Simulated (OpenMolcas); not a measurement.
Multiconfigurational calculation for Co²⁺

- system: Co²⁺, among 5 point charges of −2.6 e at 2.12 Å, trigonal bipyramid (D3h), axial distortion 1.13, whose field is part of the energies.
- method: state-averaged CASSCF, active space 7 electrons in the shell 3d, basis ANO-RCC-VTZP, DKH2 scalar Hamiltonian, spin-orbit coupling by RASSI with atomic mean-field integrals (OpenMolcas)

## Input file
```
&GATEWAY
Coord
1

Co 0.0 0.0 0.0
Basis=ANO-RCC-VTZP
Group=NoSym
NoMove
AngMom=0.0 0.0 0.0
AMFI
XField
5 Angstrom 0
2.120000 0.000000 0.000000 -2.600000
-1.060000 1.835974 0.000000 -2.600000
-1.060000 -1.835974 0.000000 -2.600000
0.000000 0.000000 2.395600 -2.600000
0.000000 0.000000 -2.395600 -2.600000
&SEWARD
&RASSCF
FileOrb=start.orb
Symmetry=1
Spin=4
nActEl=7 0 0
Inactive=9
Ras2=5
CIRoot=10 10 1
SDav=10
CIMx=300
Iter=120 100
PrWF=0.3
OrbListing=Nothing
MaxOrb=0
SupSym
1
15 10 11 12 13 14 27 28 29 30 31 32 33 34 35 36
>>> COPY $Project.JobIph JOB001
&RASSCF
FileOrb=start.orb
Symmetry=1
Spin=2
nActEl=7 0 0
Inactive=9
Ras2=5
CIRoot=40 40 1
SDav=40
CIMx=300
Iter=120 100
PrWF=0.3
OrbListing=Nothing
MaxOrb=0
SupSym
1
15 10 11 12 13 14 27 28 29 30 31 32 33 34 35 36
>>> COPY $Project.JobIph JOB002
&RASSI
NrOfJobIphs=2 10 40
1 2 3 4 5 6 7 8 9 10
1 2 3 4 5 6 7 8 9 10 11 12 13 14 15 16 17 18 19 20 21 22 23 24 25 26 27
28 29 30 31 32 33 34 35 36 37 38 39 40
IphNames
JOB001
JOB002
EJob
SpinOrbit
DIPRint=1.0
SOCoupling=1000.0
Subsets=2
Property=9
'ANGMOM' 1 'ANGMOM' 2 'ANGMOM' 3 'MLTPL  1' 1 'MLTPL  1' 2 'MLTPL  1' 3
'AMFI' 1 'AMFI' 2 'AMFI' 3
SOProperty=3
'ANGMOM' 1 'ANGMOM' 2 'ANGMOM' 3
```

The file start.orb holds starting orbitals from an earlier step. A driver script formed the levels outside the program, from RASSI's spin-orbit matrix and the active-space energies, averaged over the components of each term or state.

## Log (extracts)
```
--- SEWARD ---
Basis set label: CO.ANO-RCC...6S5P3D2F1G.

      Electronic valence basis set:
      ------------------
      Associated Effective Charge  27.000000 au
      Associated Actual Charge     27.000000 au
      Nuclear Model: Point charge

      Shell  nPrim  nBasis  Cartesian Spherical Contaminant
         s      21       6        X
         p      15       5        X
         d      10       3                 X
         f       6       2                 X
         g       4       1                 X
                  Relativistic Douglas-Kroll-Hess integrals:
                    - DKH order of Hamiltonian: 2
                    - DKH order of Properties : 0
                  Atomic mean-field integrals
--- RASSCF ---
Wave function specifications:
      -----------------------------

      Number of closed shell electrons          18
      Number of electrons in active shells       7
      Max number of holes in RAS1 space          0
      Max nr of electrons in RAS3 space          0
      Number of inactive orbitals                9
      Number of active orbitals                  5
      Number of secondary orbitals              45
      Spin quantum number                      1.5
      State symmetry                             1
Orbital specifications:
      -----------------------

      Symmetry species                           1
                                                 a
      Frozen orbitals                            0
      Inactive orbitals                          9
      Active orbitals                            5
      RAS1 orbitals                              0
      RAS2 orbitals                              5
      RAS3 orbitals                              0
      Secondary orbitals                        45
      Deleted orbitals                           0
      Number of basis functions                 59
      Number of CSFs                            10
      Number of root(s) required                10
      Iter CI   SX   CI       RASSCF       Energy    max ROT     max BLB   max BLB  Level Ln srch  Step   QN
          iter iter root      energy       change     param      element    value   shift minimum  type update
 Nr of preliminary CI iterations:   1
      Total energies have been shifted. Add                -1000.00 au
        1   1   12    0  -397.11857421    0.00E+00  -9.94E-02   12  29 1  2.48E-01*  0.01   0.00    SX    NO
        2   1   12    0  -397.14142524   -2.29E-02*  6.16E-02    9  23 1  2.26E-01*  0.28   0.00    SX    NO
        3   1   12    0  -397.15939278   -1.80E-02*  4.60E-02    7  21 1 -1.54E-01*  0.07   0.00    SX    NO
        4   1   12    0  -397.16446538   -5.07E-03* -4.00E-02    9  23 1  1.27E-01*  0.23   0.00    SX    NO
        5   1   12    0  -397.16997521   -5.51E-03* -1.61E-02    9  23 1 -1.01E-01*  0.10   0.57    LS   YES
        6   1   10    0  -397.17774216   -7.77E-03* -1.87E-03    9  23 1 -8.68E-03*  0.15   1.07    QN   YES
        7   1    8    0  -397.17778588   -4.37E-05* -3.57E-04    9  23 1 -4.83E-04*  0.15   1.05    QN   YES
        8   1    7    0  -397.17778622   -3.43E-07*  7.59E-05   13  30 1 -1.15E-04*  0.16   1.21    QN   YES
        9   1    5    0  -397.17778624   -1.90E-08* -5.32E-06   13  30 1 -1.51E-05   0.15   1.08    QN   YES
       10   1    5    0  -397.17778624   -3.57E-10  -2.39E-06    9  23 1  2.54E-06   0.15   1.15    QN   YES
      Convergence after 10 iterations
       11   1    5    0  -397.17778624   -1.16E-11  -2.39E-06   12  29 1  1.76E-07   0.15   1.15    QN   YES
      Natural orbitals and occupation numbers for root  1
      sym 1:   1.132281   1.867719   1.000000   1.867719   1.132281
      Natural orbitals and occupation numbers for root  2
      sym 1:   1.500001   1.000000   1.499999   1.499999   1.500001
      Natural orbitals and occupation numbers for root  3
      sym 1:   1.500001   1.000000   1.499999   1.500001   1.499999
::    RASSCF root number  1 Total energy:  -1397.21380284
::    RASSCF root number  2 Total energy:  -1397.20656050
::    RASSCF root number  3 Total energy:  -1397.20656050
::    RASSCF root number  4 Total energy:  -1397.20528628
::    RASSCF root number  5 Total energy:  -1397.20528628
::    RASSCF root number  6 Total energy:  -1397.19238061
::    RASSCF root number  7 Total energy:  -1397.19238061
::    RASSCF root number  8 Total energy:  -1397.12041771
::    RASSCF root number  9 Total energy:  -1397.12041771
::    RASSCF root number 10 Total energy:  -1397.11476935
--- RASSCF ---
Wave function specifications:
      -----------------------------

      Number of closed shell electrons          18
      Number of electrons in active shells       7
      Max number of holes in RAS1 space          0
      Max nr of electrons in RAS3 space          0
      Number of inactive orbitals                9
      Number of active orbitals                  5
      Number of secondary orbitals              45
      Spin quantum number                      0.5
      State symmetry                             1
Orbital specifications:
      -----------------------

      Symmetry species                           1
                                                 a
      Frozen orbitals                            0
      Inactive orbitals                          9
      Active orbitals                            5
      RAS1 orbitals                              0
      RAS2 orbitals                              5
      RAS3 orbitals                              0
      Secondary orbitals                        45
      Deleted orbitals                           0
      Number of basis functions                 59
      Number of CSFs                            40
      Number of root(s) required                40
      Iter CI   SX   CI       RASSCF       Energy    max ROT     max BLB   max BLB  Level Ln srch  Step   QN
          iter iter root      energy       change     param      element    value   shift minimum  type update
 Nr of preliminary CI iterations:   1
      Total energies have been shifted. Add                -1000.00 au
        1   1   10    0  -397.05633855    0.00E+00   7.82E-03   13  30 1 -1.55E-02*  0.15   0.00    SX    NO
        2   1   11    0  -397.05655370   -2.15E-04*  3.97E-03    7  23 1 -1.64E-02*  0.13   0.00    SX    NO
        3   1   11    0  -397.05659991   -4.62E-05* -4.02E-03    7  23 1  1.09E-02*  0.15   0.00    SX    NO
        4   1   11    0  -397.05663073   -3.08E-05* -3.26E-03    7  23 1 -9.83E-03*  0.14   0.00    SX    NO
        5   1   11    0  -397.05665150   -2.08E-05*  1.49E-03    7  23 1  8.24E-03*  0.15   0.54    LS   YES
        6   1    8    0  -397.05670732   -5.58E-05* -5.55E-05   13  30 1 -6.89E-05   0.14   1.01    QN   YES
        7   1    6    0  -397.05670733   -1.02E-08* -1.77E-05    7  23 1 -1.68E-05   0.14   1.21    QN   YES
        8   1    4    0  -397.05670733   -4.86E-10  -9.91E-07   11  29 1  1.26E-06   0.14   1.04    QN   YES
      Convergence after  8 iterations
        9   1    4    0  -397.05670733   -2.27E-12  -9.91E-07   11  29 1  2.42E-07   0.14   1.04    QN   YES
      Natural orbitals and occupation numbers for root  1
      sym 1:   1.736024   1.599197   0.702835   1.736024   1.225920
      Natural orbitals and occupation numbers for root  2
      sym 1:   1.736024   1.736024   0.702836   1.225920   1.599197
      Natural orbitals and occupation numbers for root  3
      sym 1:   1.235405   1.764595   1.117702   1.764595   1.117702
::    RASSCF root number  1 Total energy:  -1397.12309339
::    RASSCF root number  2 Total energy:  -1397.12309339
::    RASSCF root number  3 Total energy:  -1397.12290275
::    RASSCF root number  4 Total energy:  -1397.12290275
::    RASSCF root number  5 Total energy:  -1397.12037164
::    RASSCF root number  6 Total energy:  -1397.12037164
::    RASSCF root number  7 Total energy:  -1397.11905988
::    RASSCF root number  8 Total energy:  -1397.11904375
::    RASSCF root number  9 Total energy:  -1397.11904374
::    RASSCF root number 10 Total energy:  -1397.09607551
::    RASSCF root number 11 Total energy:  -1397.09375803
::    RASSCF root number 12 Total energy:  -1397.09375803
::    RASSCF root number 13 Total energy:  -1397.09325519
::    RASSCF root number 14 Total energy:  -1397.09325519
::    RASSCF root number 15 Total energy:  -1397.09076562
::    RASSCF root number 16 Total energy:  -1397.09076562
::    RASSCF root number 17 Total energy:  -1397.09072474
::    RASSCF root number 18 Total energy:  -1397.09072474
::    RASSCF root number 19 Total energy:  -1397.08921331
::    RASSCF root number 20 Total energy:  -1397.08921331
::    RASSCF root number 21 Total energy:  -1397.08616347
::    RASSCF root number 22 Total energy:  -1397.08616347
::    RASSCF root number 23 Total energy:  -1397.08210569
::    RASSCF root number 24 Total energy:  -1397.08205693
::    RASSCF root number 25 Total energy:  -1397.07730818
::    RASSCF root number 26 Total energy:  -1397.07730818
::    RASSCF root number 27 Total energy:  -1397.07685736
::    RASSCF root number 28 Total energy:  -1397.07685736
::    RASSCF root number 29 Total energy:  -1397.00861849
::    RASSCF root number 30 Total energy:  -1397.00861849
--- RASSI ---
SPIN-FREE ENERGIES:
  (Shifted by EMIN (a.u.) =      -1397.2138028442)

 SF State       Relative EMIN(au)   Rel lowest level(eV)    D:o, cm**(-1)      L_eff

     1             0.0000000000        0.0000000000              0.0000         3.0
     2             0.0072423450        0.1970742474           1589.5110         3.0
     3             0.0072423450        0.1970742474           1589.5110         3.0
     4             0.0085165614        0.2317474424           1869.1692         3.0
     5             0.0085165625        0.2317474718           1869.1694         3.0
     6             0.0214222354        0.5829287206           4701.6372         3.0
     7             0.0214222383        0.5829288009           4701.6379         3.0
    11             0.0907094518        2.4683299286          19908.4235         4.0
    12             0.0907094529        2.4683299580          19908.4237         4.0
    13             0.0909000988        2.4735176969          19950.2657         4.1
    14             0.0909000988        2.4735176969          19950.2657         4.1
     8             0.0933851343        2.5411389582          20495.6679         1.0
     9             0.0933851362        2.5411390121          20495.6684         1.0
    15             0.0934312047        2.5423925985          20505.7792         4.0
    16             0.0934312047        2.5423925985          20505.7792         4.0
    17             0.0947429608        2.5780873008          20793.6764         3.9
    18             0.0947590990        2.5785264436          20797.2183         4.0
    19             0.0947590996        2.5785264597          20797.2185         4.0
    10             0.0990334952        2.6948386881          21735.3398         1.0
    20             0.1177273323        3.2035239115          25838.1629         2.6
    21             0.1200448117        3.2665857388          26346.7908         5.0
    22             0.1200448117        3.2665857388          26346.7908         5.0
    23             0.1205476494        3.2802686489          26457.1509         2.9
    24             0.1205476494        3.2802686489          26457.1509         2.9
    25             0.1230372266        3.3480134958          27003.5500         5.0
    26             0.1230372266        3.3480134958          27003.5500         5.0
    27             0.1230781053        3.3491258606          27012.5218         4.9
    28             0.1230781053        3.3491258606          27012.5218         4.9
    29             0.1245895380        3.3902540415          27344.2429         4.8
    30             0.1245895386        3.3902540571          27344.2431         4.8
    31             0.1276393753        3.4732443423          28013.6048         3.4
    32             0.1276393758        3.4732443563          28013.6050         3.4
    33             0.1316971573        3.5836622156          28904.1851         2.2
    34             0.1317459124        3.5849889074          28914.8855         4.3
    35             0.1364946632        3.7142090014          29957.1159         2.4
    36             0.1364946638        3.7142090181          29957.1160         2.4
    37             0.1369454844        3.7264764693          30056.0597         3.0
    38             0.1369454854        3.7264764969          30056.0599         3.0
    39             0.2051843549        5.5833507327          45032.7607         3.0
    40             0.2051843549        5.5833507327          45032.7607         3.0
Eigenvalues of complex Hamiltonian:
   -----------------------------------
  (Shifted by EMIN (a.u.) =      -1397.2138028442)

 SO State       Relative EMIN(au)   Rel lowest level(eV)    D:o, cm**(-1)     J-value

     1            -0.0015318236        0.0000000000              0.0000         4.1
     2            -0.0015318236        0.0000000000              0.0000         4.1
     3            -0.0008345243        0.0189744801            153.0395         3.6
     4            -0.0008345243        0.0189744801            153.0395         3.6
     5             0.0033174598        0.1319557239           1064.2947         1.7
     6             0.0033174598        0.1319557239           1064.2947         1.7
     7             0.0056389189        0.1951258428           1573.7961         2.3
     8             0.0056389189        0.1951258428           1573.7961         2.3
     9             0.0066280847        0.2220424178           1790.8929         3.4
    10             0.0066280847        0.2220424178           1790.8929         3.4
    11             0.0081442550        0.2632995133           2123.6538         3.2
    12             0.0081442550        0.2632995133           2123.6538         3.2
    13             0.0081774776        0.2642035446           2130.9453         2.3
    14             0.0081774776        0.2642035446           2130.9453         2.3
    15             0.0089693575        0.2857516962           2304.7429         3.3
    16             0.0089693575        0.2857516962           2304.7429         3.3
    17             0.0105238029        0.3280503085           2645.9042         2.5
    18             0.0105238029        0.3280503085           2645.9042         2.5
    19             0.0106295959        0.3309290844           2669.1231         1.9
    20             0.0106295959        0.3309290844           2669.1231         1.9
    21             0.0189947447        0.5585563798           4505.0610         2.4
    22             0.0189947447        0.5585563798           4505.0610         2.4
    23             0.0211480778        0.6171515569           4977.6630         2.4
    24             0.0211480778        0.6171515569           4977.6630         2.4
    25             0.0228412576        0.6632253261           5349.2730         2.4
    26             0.0228412576        0.6632253261           5349.2730         2.4
    27             0.0241359984        0.6984570178           5633.4358         2.4
    28             0.0241359984        0.6984570178           5633.4358         2.4
    29             0.0885567970        2.4514362517          19772.1668         3.7
    30             0.0885567970        2.4514362517          19772.1668         3.7
    31             0.0894958759        2.4769898898          19978.2708         2.9
    32             0.0894958759        2.4769898898          19978.2708         2.9
    33             0.0899921067        2.4904930173          20087.1809         2.0
    34             0.0899921067        2.4904930173          20087.1809         2.0
    35             0.0915031944        2.5316118106          20418.8263         4.0
    36             0.0915031944        2.5316118106          20418.8263         4.0
    37             0.0920414448        2.5462583492          20536.9586         1.2
    38             0.0920414448        2.5462583492          20536.9586         1.2
    39             0.0924865608        2.5583705720          20634.6503         1.9
    40             0.0924865608        2.5583705720          20634.6503         1.9
    41             0.0930020792        2.5723985423          20747.7935         2.0
Weights of the five most important spin-orbit-free states for each spin-orbit state.

 SO State  Total energy (au)           Spin-free states, spin, and weights
 -------------------------------------------------------------------------------------------------------
    1        -0.001532       1 1.5  0.8830    4 1.5  0.0573    5 1.5  0.0573   17 0.5  0.0012    6 1.5  0.0003
    2        -0.001532       1 1.5  0.8830    4 1.5  0.0573    5 1.5  0.0573   17 0.5  0.0012    6 1.5  0.0003
    3        -0.000835       1 1.5  0.9171    5 1.5  0.0403    4 1.5  0.0403    6 1.5  0.0006    7 1.5  0.0006
    4        -0.000835       1 1.5  0.9171    5 1.5  0.0403    4 1.5  0.0403    6 1.5  0.0006    7 1.5  0.0006
    5         0.003317       2 1.5  0.4990    3 1.5  0.4990   13 0.5  0.0009   14 0.5  0.0009   27 0.5  0.0001
    6         0.003317       3 1.5  0.4990    2 1.5  0.4990   13 0.5  0.0009   14 0.5  0.0009   27 0.5  0.0001
    7         0.005639       3 1.5  0.4898    2 1.5  0.4898    6 1.5  0.0096    7 1.5  0.0096   14 0.5  0.0003
    8         0.005639       2 1.5  0.4898    3 1.5  0.4898    6 1.5  0.0096    7 1.5  0.0096   14 0.5  0.0003
    9         0.006628       4 1.5  0.4478    5 1.5  0.4478    3 1.5  0.0319    2 1.5  0.0319    6 1.5  0.0194
   10         0.006628       4 1.5  0.4478    5 1.5  0.4478    3 1.5  0.0319    2 1.5  0.0319    6 1.5  0.0194
   11         0.008144       4 1.5  0.4313    5 1.5  0.4313    1 1.5  0.0805    6 1.5  0.0183    7 1.5  0.0183
   12         0.008144       4 1.5  0.4313    5 1.5  0.4313    1 1.5  0.0805    6 1.5  0.0183    7 1.5  0.0183
```

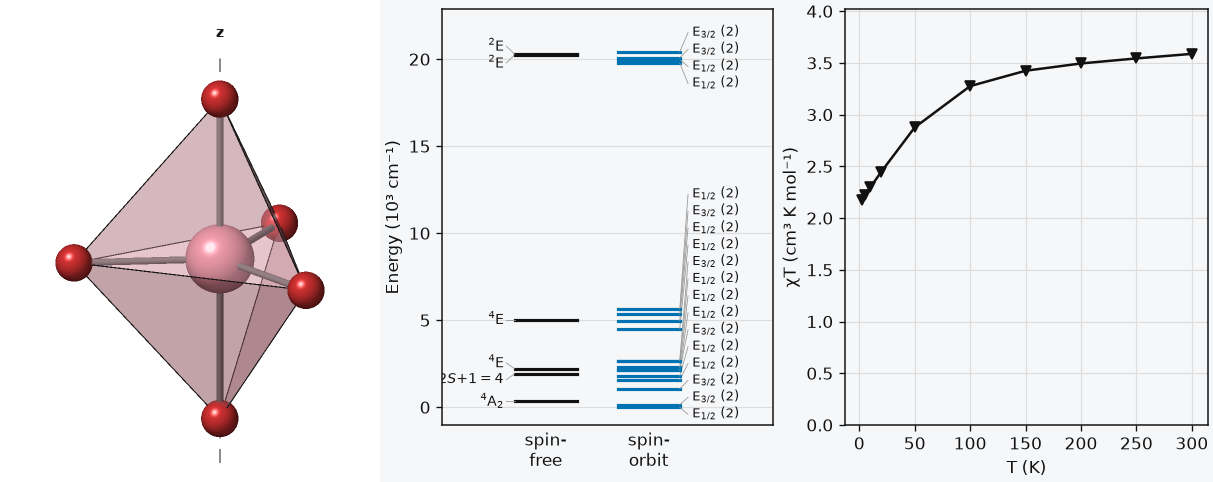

**Figure 1.** Co²⁺ (3d⁷) among 5 point charges of −2.6 e at 2.12 Å, arranged as: trigonal bipyramid (D3h), axial distortion 1.13, with its levels and susceptibility. Labels give the representation in O, Td, D4 or D3 as the site allows (double group for half-integer spin) where it could be assigned and, in brackets, the degeneracy; spin-free states, where drawn, share the zero of the spin-orbit levels. Powder susceptibility by Van Vleck's formula. The ground level is E₁/₂, a Kramers doublet, 100 % from states of spin multiplicity 4. Its principal g values are 1.94, 5.70 and 5.70, easy-plane. The next level lies at 153 cm⁻¹ (E₃/₂). The lowest spin-free state is ⁴A₂, from the free-ion F term; of the same spin there follow at 1,870 cm⁻¹ (⁴E) and 4,700 cm⁻¹ (⁴E) above it. χT is 2.18 cm³ K mol⁻¹ at 2 K and 3.59 at 300 K, an effective moment of 5.36 μB.

## Results in brief

- outcome: converged
- energy of the lowest spin-free term: −1397.21380 hartree
- energy of the lowest spin-orbit level: −1397.21533 hartree
- largest spread among components of a term: 0.0 cm⁻¹
- hardware: 1 CPU thread, shared host
- wall time: 16 s

## Notes

Without dynamic correlation the splittings between terms come out too large, often by 20 to 50 %. Limits: point charges lack covalency, field too small at true ligand charges; small active space favours high spin, ground spin may be wrong.
